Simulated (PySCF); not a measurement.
**Energy of Sn along an even scaling of the cell**

System: Sn (2 atoms in the cell).
Method: Kohn-Sham DFT of a periodic cell in Gaussian orbitals, PBEsol, DZVP-MOLOPT-SR/GTH-PBE, no spin polarisation (PySCF 2.14.0).

The 7 runs differ only in the geometry, by an even scaling of the cell at fixed fractional positions. The structure derives from an entry of the Crystallography Open Database.

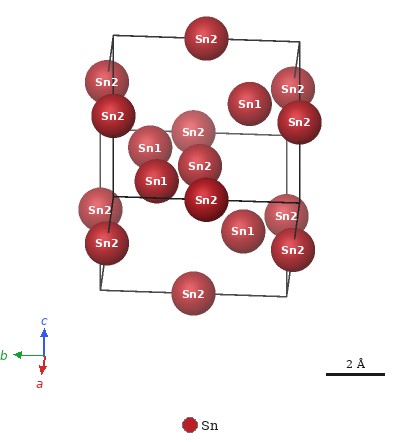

Figure 1. The structure of run 4 (spheres-only view of the cell 4 times as large as that of the calculation, set on its symmetry axes, seen at an oblique angle; atoms are numbered from 1 in the order of the input). An atom can appear more than once, as a periodic image.

### Input file of run 4
```python
import json
import numpy as np
from pyscf.pbc import gto, scf, dft, df

cell = gto.Cell()
cell.basis = 'DZVP-MOLOPT-SR-GTH-q4'
cell.pseudo = 'GTH-PBE-q4'
cell.fromfile('Sn.xyz')
cell.ke_cutoff = 50  # hartree
cell.exp_to_discard = 0.02
cell.precision = 1e-08
cell.space_group_symmetry = True
cell.symmorphic = False
cell.max_memory = 5880  # MB
cell.verbose = 4
cell.build()

res = {}
kpts = cell.make_kpts([6, 6, 6], space_group_symmetry=True, time_reversal_symmetry=True)
cell.space_group_symmetry = False  # the mesh holds the operations; no search on the supercells of the integral code
mf = dft.KRKS(cell, kpts, xc='pbesol')
mf = mf.multigrid_numint()
mf = mf.smearing(sigma=0.00183747, method='fermi')  # hartree
mf.conv_tol = 1e-07
mf.max_cycle = 60

mf.kernel()
res.update(converged=bool(mf.converged), e_tot=mf.e_tot, nelec=cell.nelectron, nao=cell.nao, mesh=list(map(int, cell.mesh)), a=cell.lattice_vectors().tolist(), coords=cell.atom_coords().tolist(),
           mo_energy=[np.real(x).tolist() for x in mf.mo_energy], mo_occ=[np.real(x).tolist() for x in mf.mo_occ])
res.update(e_free=mf.e_free, e_zero=mf.e_zero)
res.update(kpts=kpts.kpts_scaled_ibz.tolist(), weights=kpts.weights_ibz.tolist())
res['parts'] = {k: float(np.real(v)) for k, v in mf.scf_summary.items() if np.isscalar(v)}
json.dump(res, open('results.json', 'w'))
if not mf.converged:
    raise SystemExit('SCF not converged')

print('levels (eV)')
for i, kp in enumerate(res['kpts'][:40]):
    print('k %7.4f %7.4f %7.4f  ' % tuple(kp), ' '.join('%.3f' % (x * 27.211386) for x in res['mo_energy'][i][:9]))

mf = mf.to_khf()  # unfold to the whole mesh
kpts = mf.kpts
# Mulliken populations
dm, s = np.asarray(mf.make_rdm1()), np.asarray(mf.get_ovlp())
sites = cell.aoslice_by_atom()[:, 2:]
tot = np.einsum('kij,kji->i', dm, s).real / len(kpts)
res['mulliken'] = [cell.atom_charge(i) - tot[a0:a1].sum() for i, (a0, a1) in enumerate(sites)]
print('Mulliken charges', np.round(res['mulliken'], 5))
res['done'] = True
json.dump(res, open('results.json', 'w'))
```

### File Sn.xyz of run 4
```
2
Lattice="0.0000000000 3.2333428000 3.2333428000 3.2333428000 0.0000000000 3.2333428000 3.2333428000 3.2333428000 0.0000000000" Properties=species:S:1:pos:R:3 pbc="T T T"
Sn     4.8500142000      4.8500142000      4.8500142000
Sn     3.2333428000      3.2333428000      3.2333428000
```

Command:
```bash
OMP_NUM_THREADS=4 python -u run.py > log
```

Run 5 has the same physical settings and fractional positions; its lattice vectors (Å) are:
```
   0.000000    3.254756    3.254756
   3.254756    0.000000    3.254756
   3.254756    3.254756    0.000000
```

### Results, with one run withheld

```tsv
run	volume per atom (Å³)	free energy per atom, from the lowest run given (meV)
1	31.775	102.20
2	32.451	73.01
3	33.127	49.30
4	33.803	30.60
5	34.479	?
6	35.155	6.38
7	35.831	0.00
```

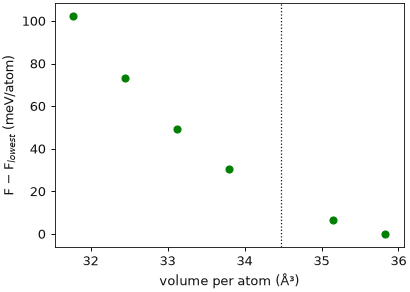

Figure 2. Free energy per atom of the runs given; the dotted line marks run 5.

What should run 5 give?

A cubic polynomial in V^(−2/3) (the Birch–Murnaghan form), fitted to the 6 runs given, misses them by at most 0.02 meV per atom. With x = V^(−2/3) − 0.09596 Å⁻², it reads F = 34.671 + 13579 x + 1.2231e+06 x² + 1.698e+06 x³ (meV per atom). At run 5 it gives 16.44 meV per atom, and the run itself gives 16.44. The fit has no minimum inside this range.

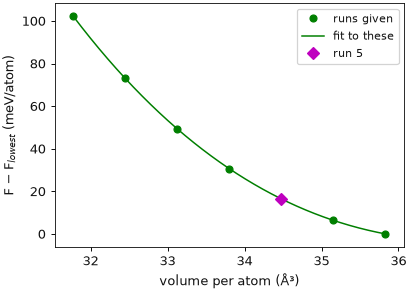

Figure 3. The fit and the withheld run.

### Output, shortened to warnings, some set-up lines, iterations and results (run 5)
```
k-points in IBZ                         weights
[...]
cycle= 1 E= -6.96437744622359  delta_E= -0.112  |g|= 0.0664  |ddm|= 9.62
cycle= 2 E= -6.96469480472237  delta_E= -0.000317  |g|= 0.0127  |ddm|= 0.402
cycle= 3 E= -6.9647085680906  delta_E= -1.38e-05  |g|= 3.06e-05  |ddm|= 0.0744
cycle= 4 E= -6.96470856745563  delta_E= 6.35e-10  |g|= 1.31e-06  |ddm|= 0.000243
    sigma = 0.00183747  Optimized mu = 0.158409420282  entropy = 0.0403086188694
nelec by numeric integration = 7.999999999989744
    Total E(T) = -6.9647085675343  Free energy = -6.96478263341221  E0 = -6.96474560047326
Extra cycle  E= -6.9647085675343  delta_E= -7.87e-11  |g|= 2.66e-07  |ddm|= 1.05e-05
converged SCF energy = -6.9647085675343
levels (eV)
k  0.0000  0.0000  0.0000   -6.110 3.809 4.453 4.453 4.453 6.541 6.541 6.541 12.491
k  0.5000  0.5000  0.0000   -3.082 -3.082 1.921 1.921 5.056 5.056 12.428 12.428 14.802
k  0.5000  0.5000  0.5000   -4.528 -1.906 3.272 3.272 4.323 7.574 7.574 12.028 14.241
k  0.6667  0.6667 -0.0000   -4.736 -0.939 2.305 2.305 4.995 6.028 10.588 10.588 11.692
k  0.6667  0.6667  0.3333   -3.818 -2.231 0.862 2.538 5.588 9.227 9.801 9.819 10.727
k  0.6667  0.6667  0.6667   -5.142 -0.731 3.473 3.473 4.516 7.589 7.589 10.551 12.359
k  0.8333  0.5000  0.3333   -3.036 -3.036 1.424 1.424 6.652 6.652 9.995 9.995 14.006
k  0.8333  0.5000  0.5000   -3.906 -2.132 1.415 2.174 5.294 6.622 10.381 10.856 13.505
k  0.8333  0.6667  0.3333   -3.815 -2.248 1.088 2.099 6.817 7.531 9.543 9.564 11.418
k  0.8333  0.6667  0.5000   -4.478 -1.380 1.449 2.443 6.767 6.907 8.229 10.378 12.469
k  0.8333  0.8333  0.0000   -5.764 1.502 3.386 3.386 5.795 6.448 8.102 8.102 10.559
k  0.8333  0.8333  0.1667   -5.183 -0.264 2.543 2.879 5.870 6.867 8.747 8.853 11.752
k  0.8333  0.8333  0.3333   -4.382 -1.806 1.860 2.817 5.655 7.593 8.604 9.994 13.138
k  0.8333  0.8333  0.5000   -4.633 -1.392 1.713 3.214 5.717 7.900 8.142 10.238 11.773
k  0.8333  0.8333  0.6667   -5.435 0.303 2.370 3.865 5.793 7.381 7.688 8.815 10.865
k  0.8333  0.8333  0.8333   -5.853 1.585 4.015 4.015 4.959 7.123 7.123 7.921 11.782
Mulliken charges [-0.  0.]
```

Time and hardware: 7 timed runs behind this (inputs of 2 atoms) took 3.8 to 6.2 min of wall time each (median 4.9 min), on 4 threads of AMD EPYC (Zen 3). The hosts were shared with other jobs, which can slow a run.
